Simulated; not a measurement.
## Run report: Al$_{3}$Ru$_{2}$, single-point calculation

Al$_{3}$Ru$_{2}$ (C2/m, 10 atoms in the cell), computed with DFT, PBEsol, plane waves, PAW, Ueff = 4 eV on Ru d, spin-polarised.

The structure derives from a Materials Project entry.

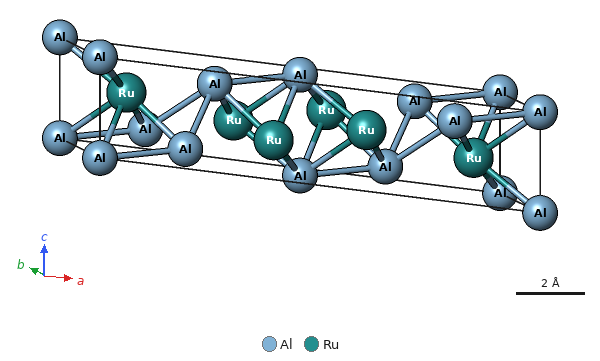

*The input geometry (ball-and-stick view of the cell of the calculation, set on other vectors, seen slightly off an axis).*

Results in brief:

```tsv
quantity	value
outcome	converged
space group (tolerance 0.01 Å)	C2/m (12)
electrons treated	82
free energy	−26406.5000 eV
Fermi energy	14.458 eV
gap on the k-point mesh	none (metallic)
net moment of the cell	0.00 μB
integrated absolute moment	0.00 μB
pressure	−2.40 GPa
largest force (length of the vector)	0.338 eV/Å
hardware	1 thread of Intel Xeon @ 2.50GHz (Skylake/Cascade Lake), 64 GiB of memory available, shared host
wall time	90 s
peak memory	1.6 GiB
```

Remarks:

Settings chosen away from the usual ones: magnetization set to {"spin_polarized": true}; kpoints.mp_grid.grid set to [10, 10, 3] (from [12, 12, 4]); hamiltonian.hubbard set to {"sites": [{"species": "Ru", "l": "d", "u_eff": 4.0}], "double_counting": "fll"}. These settings are looser than, or depart from, a standard set-up, so the numbers are not reference values for this system. Warnings of the run: spin is on but no starting moments are given; the state was not tested for a lower one.

Input:
```yaml
crystal:
  lattice:
    - [3.0733627996, 0.0, 0.0]
    - [0.0, 3.0733627996, 0.0]
    - [0.21377497, 0.0, 14.2516646689]
  atoms:
    - { symbol: Al, position: [0.0, 0.0, 0.0] }
    - { symbol: Al, position: [0.4993619583, 0.5, 0.306138571] }
    - { symbol: Al, position: [0.0006380417, 0.0, 0.193861429] }
    - { symbol: Al, position: [0.5, 0.5, 0.5] }
    - { symbol: Al, position: [-0.0006380417, 0.0, 0.806138571] }
    - { symbol: Al, position: [0.5006380417, 0.5, 0.693861429] }
    - { symbol: Ru, position: [0.5030541927, 0.5, 0.1054946574] }
    - { symbol: Ru, position: [-0.0030541927, 0.0, 0.3945053426] }
    - { symbol: Ru, position: [0.0030541927, 0.0, 0.6054946574] }
    - { symbol: Ru, position: [0.4969458073, 0.5, 0.8945053426] }
basis:
  ecutwfc: 420
kpoints:
  mp_grid: { grid: [10, 10, 3] }
hamiltonian:
  xc: pbesol
  hubbard: { sites: [{ species: Ru, l: d, u_eff: 4.0 }], double_counting: fll }
scf:
  occupations: { method: gaussian, width: 0.1 }
output:
  forces: true
  eigenvalues: true
  stress: true
magnetization:
  spin_polarized: true
```

Command:
```bash
dft run input.yaml --threads 1 --pin off --max-ram 2560MiB --backend cpu --events-out ev --progress --plain --runs-dir out
```

What the program printed:
```
Al: projections on atomic orbitals take those of the free atom [Ne] 3s2 3p1, of charge +0.00 (hamiltonian.pseudopotentials.projection_atoms); the dataset's partial waves leave at most 3.3e-8 of an orbital's norm unspanned inside its sphere
Ru: projections on atomic orbitals take those of the free atom [Ar 3d10] 4s2 4p6 4d7 5s1, of charge +0.00 (hamiltonian.pseudopotentials.projection_atoms); the dataset's partial waves leave at most 8.1e-6 of an orbital's norm unspanned inside its sphere
band count auto-derived: 59 (N_el = 82.0; filled up to band 41; 51 by the electrons, moments and atoms)
Engine: dft, x86_64-unknown-linux-gnu
Pseudopotentials: kind: paw
Pseudopotential: Al, paw, valence charge 3, recommended cutoff 420 eV (normal), Al.paw
Pseudopotential: Ru, paw, valence charge 16, recommended cutoff 420 eV (normal), Ru.paw
Functional definition: PBEsol
  exchange = pbesol_x
  correlation = pbesol_c
Crystal: 10 atoms, lattice volume = 134.615 Å³
Basis set: ecut = 420 eV, 2631 PW (Γ), exchange–correlation on 48×48×192 points (8 copies of the dense FFT grid, shifted against one another)
Bands: 59, of which v1, the nominal top of the filled ones, is band 41 counted from 1 (40 counted from 0)
Symmetry: 8 space group operations
Space group: C2/m (ITA 12), of the structure as read, at distance tolerance 5.1e-5 Å
k-points: 96 of 300
Non-local potential: Al, projectors of the file, l = 0: 2, l = 1: 2, l = 2: 1
Non-local potential: Ru, projectors of the file, l = 0: 3, l = 1: 2, l = 2: 2, l = 3: 1
PAW form: soft (Blöchl's): semilocal exchange-correlation on the pseudo side does not see the compensation charge
PAW frozen core: Al, regenerated for the run's functional, and the local potential with it (the file was generated under x = pbe(κ = 0.804, μ = 0.2195149727645171), c = pbe(β = 0.06672455060314922))
PAW frozen core: Ru, regenerated for the run's functional, and the local potential with it (the file was generated under x = pbe(κ = 0.804, μ = 0.2195149727645171), c = pbe(β = 0.06672455060314922))
PAW one-centre angular grid: Al, 110 points (default); XC on 64 Gauss nodes
PAW one-centre angular grid: Ru, 590 points (default); XC on 64 Gauss nodes
Initial density: superposition of atomic densities (chi_scale 0.1, normalization cell, long waves kept (reshape's long-wave potential 0.09 eV rms))
Initial wavefunctions: pseudopotential atomic-orbital guess
Functional: x = pbesol(κ = 0.804, μ = 0.12345679012345678), c = pbesol(β = 0.046)
SCF iter   1: F=—  HF=-26409.072457 eV  |F-HF|=—  |Δ(HF+E_count)|=         —  Δρ=4.98e-2 (↑4.98e-2 ↓4.98e-2)  dr2=1.78e1  dr2_m=0.00e0  M=0.000 μB ∫|m|=0.000 μB  β_m=0.30  ethr=3.10e-3  ⟨swp⟩=5.9  Hψ=23195  notcnv=0  defer=373
preconditioner: auto → Kerker (q_TF=auto, 2.512 Å⁻¹)  [metal: Δε(μ)=0.011 eV  Ē_g=8.363 eV  σ=0.100 eV  W_gap=0.06  n_scr=38 (ndim 8)  ℏωp=22.6 eV  f_vac=0.000  D(μ)=4.30/eV (n_scr^D=30)]
spin=Collinear: Kerker preconditioning applied to the charge; magnetization (m = ρ↑ − ρ↓) channel mixes plain (no charge-response kernel on spin).
SCF iter   2: F=—  HF=-26406.450981 eV  |F-HF|=—  |Δ(HF+E_count)|=    2.62e0  Δρ=2.47e-2 (↑2.47e-2 ↓2.47e-2)  dr2=3.76e0  dr2_m=0.00e0  M=0.000 μB ∫|m|=0.000 μB  β_m=0.41  ethr=3.10e-3  ⟨swp⟩=2.2  Hψ=9243  notcnv=0  defer=1146
SCF iter   3: F=—  HF=-26400.196304 eV  |F-HF|=—  |Δ(HF+E_count)|=    6.25e0  Δρ=4.19e-2 (↑4.10e-2 ↓4.19e-2)  dr2=6.08e-1  dr2_m=1.96e0  M=5.929 μB ∫|m|=5.929 μB  ethr=3.10e-3  ⟨swp⟩=2.0  Hψ=6906  notcnv=0  defer=1146
Mixer restart at iter 3: flushing history
SCF iter   4: F=—  HF=-26404.922745 eV  |F-HF|=—  |Δ(HF+E_count)|=         —  Δρ=3.47e-2 (↑3.47e-2 ↓3.46e-2)  dr2=5.70e-1  dr2_m=1.36e0  M=0.705 μB ∫|m|=0.858 μB  β_m=0.41  ethr=7.41e-4  ⟨swp⟩=3.6  Hψ=18248  notcnv=0  defer=1982
SCF iter   5: F=—  HF=-26405.919512 eV  |F-HF|=—  |Δ(HF+E_count)|=   9.97e-1  Δρ=2.33e-2 (↑2.08e-2 ↓2.33e-2)  dr2=3.41e-1  dr2_m=5.32e-1  M=0.543 μB ∫|m|=0.678 μB  β_m=0.71  ethr=6.95e-4  ⟨swp⟩=1.2  Hψ=11568  notcnv=0  defer=1936
SCF iter   6: F=—  HF=-26406.498714 eV  |F-HF|=—  |Δ(HF+E_count)|=   5.79e-1  Δρ=4.69e-3 (↑4.69e-3 ↓2.89e-3)  dr2=5.97e-2  dr2_m=2.22e-3  M=0.148 μB ∫|m|=0.263 μB  β_m=0.66  ethr=4.15e-4  ⟨swp⟩=2.0  Hψ=16017  notcnv=0  defer=2012
SCF iter   7: F=—  HF=-26406.496379 eV  |F-HF|=—  |Δ(HF+E_count)|=   2.34e-3  Δρ=1.97e-3 (↑1.97e-3 ↓1.33e-3)  dr2=7.84e-3  dr2_m=9.60e-4  M=0.103 μB ∫|m|=0.199 μB  β_m=0.83  ethr=7.28e-5  ⟨swp⟩=2.5  Hψ=19689  notcnv=0  defer=2061
SCF iter   8: F=—  HF=-26406.499239 eV  |F-HF|=—  |Δ(HF+E_count)|=   2.86e-3  Δρ=4.83e-4 (↑4.83e-4 ↓3.78e-4)  dr2=2.10e-4  dr2_m=1.97e-4  M=0.030 μB ∫|m|=0.074 μB  β_m=0.92  ethr=9.56e-6  ⟨swp⟩=2.1  Hψ=14545  notcnv=0  defer=2061
Mixer restart at iter 8: flushing history
SCF iter   9: F=—  HF=-26406.499992 eV  |F-HF|=—  |Δ(HF+E_count)|=         —  Δρ=4.54e-5 (↑4.54e-5 ↓4.54e-5)  dr2=6.48e-6  dr2_m=0.00e0  M=0.000 μB ∫|m|=0.000 μB  β_m=0.92  ethr=2.56e-7  ⟨swp⟩=4.2  Hψ=13490  notcnv=0  defer=875
SCF iter  10: F=—  HF=-26406.499993 eV  |F-HF|=—  |Δ(HF+E_count)|=   1.86e-6  Δρ=1.54e-5 (↑1.54e-5 ↓1.54e-5)  dr2=7.79e-7  dr2_m=0.00e0  M=0.000 μB ∫|m|=0.000 μB  β_m=0.96  ethr=7.91e-9  ⟨swp⟩=1.2  Hψ=6612  notcnv=0  defer=875
SCF iter  11: F=-26406.499994 eV  HF=-26406.499994 eV  |F-HF|=1.00e-8  |Δ(HF+E_count)|=   5.40e-8  Δρ=2.06e-6 (↑2.06e-6 ↓2.06e-6)  dr2=1.71e-8  dr2_m=0.00e0  M=0.000 μB ∫|m|=0.000 μB  ethr=1.22e-10  ⟨swp⟩=11.2  Hψ=32363  notcnv=0
SCF 1 converged in 11 iterations: F = -26406.499994 eV  dr2 = 1.71e-8
  greatest PAW one-centre occupation: 0.999 electrons in one spin orbital (limit 2), on the Ru atom at site 9 (counted from 0), in its partial waves of l = 0
```

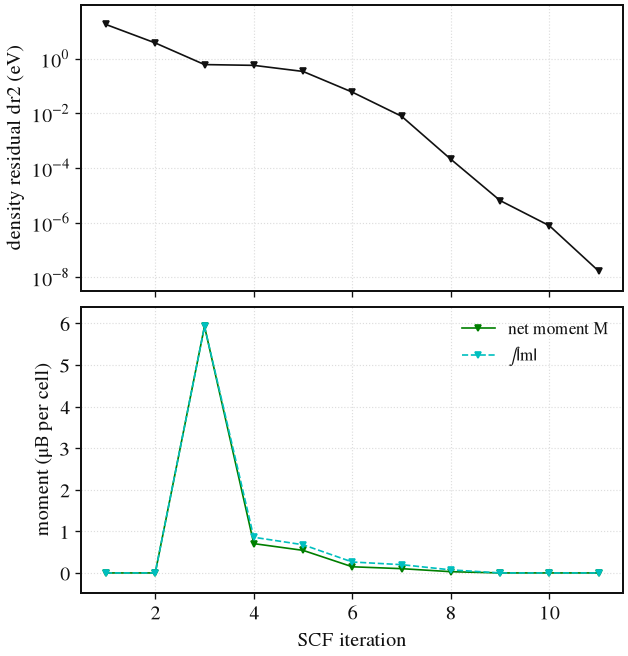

*Convergence of the self-consistent field: density residual dr2 and magnetic moment against the SCF iteration.*

The residual falls at every step. The net moment starts and ends at 0.0 μB per cell, with excursions between 0.0 and 5.9 on the way, and ∫|m| falls to zero.

```
SCF converged after 11 iterations
Magnetization: 0.0000 μB (41.0000 up, 41.0000 down)
Absolute magnetization: 0.0000 μB (∫|ρ↑−ρ↓|)
Spin contamination: 0.0000 ħ² per cell (⟨S²⟩ above its minimum at these occupations)
Per-site moments (μB) at R_I (Å): [(0.0, 1.0824549924524993), (0.0, 1.0332031501019083), (0.0, 1.0332031501019083), (0.0, 1.082454992452499), (0.0, 1.0332031501019088), (0.0, 1.0332031501019088), (0.0, 1.0332031501019083), (0.0, 1.0332031501019083), (0.0, 1.0332031501019088), (0.0, 1.0332031501019088)]
Free energy (F): -26406.499994 eV
Harris-Foulkes:  -26406.499994 eV  (|F-HF|=1.00e-8)
Internal energy: -26406.482982 eV  (E = F + TS)
E sigma→0 (E₀):  -26406.491488 eV
Entropy (-TS):   -0.017012 eV (-1.701 meV/atom)
Fermi energy:    14.458359 eV
--- Per-component energies (eV) ---
  E_band       = -533.856660
  E_kinetic    = 2234.806044
  E_local      = -8213.682922  (includes V_loc(G=0)·N_el)
  E_nonlocal   = 1451.578554
  E_hartree    = 3048.562511
  E_xc         = -1006.285828
  E_vxc        = -1145.373219  (∫ρ·V_xc dr)
  E_hubbard    = 13.110978  (on-site DFT+U / exact-exchange correction)
  E_vhub       = -36.094090  (the Hubbard potential's part of the band-sum identity)
  E_paw        = -16333.972276  (= ΣΔE_a)
  E_vpaw       = -922.214896  (= ΣTr[D̂ρ^β])
  E_aug_tail   = -0.000774  (compensation charges beyond the density's cutoff)
  E_ewald      = -7601.727287
  E_core_change = 1.128018  (= ΣΔE_core)
  E_smearing   = -0.017012  (= −TS)
  E_closure    = -0.000000  (closes the sum)
  Σ components = -26406.499994   (vs F -26406.499994, Δ=0.00e0)
--- Forces (eV/Å), atoms counted from 1 ---
  atom   1  Al     0.00000000     0.00000000     0.00000000
  atom   2  Al     0.00533642     0.00000000     0.33816897
  atom   3  Al    -0.00533642    -0.00000000    -0.33816897
  atom   4  Al    -0.00000000     0.00000000     0.00000000
  atom   5  Al     0.00533642     0.00000000     0.33816897
  atom   6  Al    -0.00533642    -0.00000000    -0.33816897
  atom   7  Ru     0.01319073     0.00000000     0.23271293
  atom   8  Ru    -0.01319073    -0.00000000    -0.23271293
  atom   9  Ru     0.01319073     0.00000000     0.23271293
  atom  10  Ru    -0.01319073    -0.00000000    -0.23271293
  max |Σ_I F_I| component: 2.78e-17 eV/Å
--- Stress (GPa, compression-positive) ---
       -2.832938      -0.000000      -1.626891
       -0.000000      -2.788908       0.000000
       -1.626891       0.000000      -1.578925
  P = ⅓ Tr σ = -2.4003 GPa (-24.003 kbar)
--- Band table (eV; the first three rows and the last of 192) ---
  k-point 0 ↑: bands = ["-56.3646", "-56.3646", "-56.3578", "-56.3577", "-26.4775", "-26.4755", "-26.4437", "-26.4437", "-26.4434", "-26.4433", "-26.4346", "-26.4346", "-26.4339", "-26.4339", "-26.3755", "-26.3736", "4.2902", "4.7119", "5.6826", "7.2625", "7.4922", "9.2170", "10.4434", "10.6832", "10.9419", "11.0433", "11.3203", "11.4420", "12.2786", "12.2829", "12.4776", "12.4778", "12.5596", "12.9296", "13.0418", "13.0426", "13.3395", "13.3423", "13.5689", "13.5876", "13.6964", "13.7137", "17.0610", "18.1675", "18.9646", "18.9677", "19.3231", "19.9736", "19.9790", "20.2761", "20.7238", "20.7443", "20.7607", "21.7482", "22.9052", "22.9236", "22.9326", "23.4186", "23.4196"]
  k-point 1 ↑: bands = ["-56.3646", "-56.3646", "-56.3577", "-56.3577", "-26.4770", "-26.4760", "-26.4437", "-26.4437", "-26.4433", "-26.4433", "-26.4346", "-26.4346", "-26.4339", "-26.4339", "-26.3750", "-26.3741", "4.3653", "4.5622", "5.9792", "6.6058", "8.1856", "8.8881", "10.5339", "10.6442", "10.9621", "11.0112", "11.3575", "11.4167", "12.3174", "12.3201", "12.4131", "12.4141", "12.6667", "12.8506", "13.1303", "13.1313", "13.2755", "13.2774", "13.5730", "13.5821", "13.7012", "13.7098", "17.2177", "17.6913", "19.1285", "19.1310", "19.5639", "19.5669", "20.0622", "20.3716", "20.5961", "21.1618", "21.2936", "21.2961", "22.1703", "22.1733", "23.1984", "23.7161", "23.7302"]
  k-point 2 ↑: bands = ["-56.3635", "-56.3635", "-56.3567", "-56.3566", "-26.4757", "-26.4738", "-26.4596", "-26.4596", "-26.4506", "-26.4505", "-26.4424", "-26.4423", "-26.4326", "-26.4325", "-26.3739", "-26.3722", "4.4584", "4.8609", "5.8571", "7.3385", "7.6765", "9.3800", "10.3473", "10.7233", "10.9920", "11.1076", "11.3484", "11.5196", "11.7984", "12.3175", "12.4173", "12.5021", "12.6088", "13.0652", "13.0786", "13.1261", "13.1659", "13.3552", "13.3582", "13.3685", "13.5067", "13.5236", "17.0713", "17.9459", "18.2590", "18.7802", "19.2461", "19.3941", "19.9197", "20.1790", "20.4568", "21.1175", "21.5635", "21.9366", "22.1629", "22.4749", "23.0838", "23.3390", "23.5659"]
  k-point 95 ↓: bands = ["-56.3437", "-56.3437", "-56.3350", "-56.3350", "-26.5894", "-26.5894", "-26.5893", "-26.5893", "-26.5785", "-26.5785", "-26.5784", "-26.5784", "-26.4395", "-26.4395", "-26.3441", "-26.3441", "7.7655", "7.7655", "8.4547", "8.4547", "9.4446", "9.4446", "9.6650", "9.6650", "10.5114", "10.5114", "11.0937", "11.0937", "11.5311", "11.5311", "12.6103", "12.6103", "12.7636", "12.7636", "13.5576", "13.5576", "15.2048", "15.2048", "15.5051", "15.5051", "15.7984", "15.7984", "15.8481", "15.8481", "16.2869", "16.2869", "16.5100", "16.5100", "18.3695", "18.3695", "18.8435", "18.8435", "19.2270", "19.2270", "19.4352", "19.4352", "21.3566", "21.3566", "21.5144"]
Occupation matrices written to [file]
```
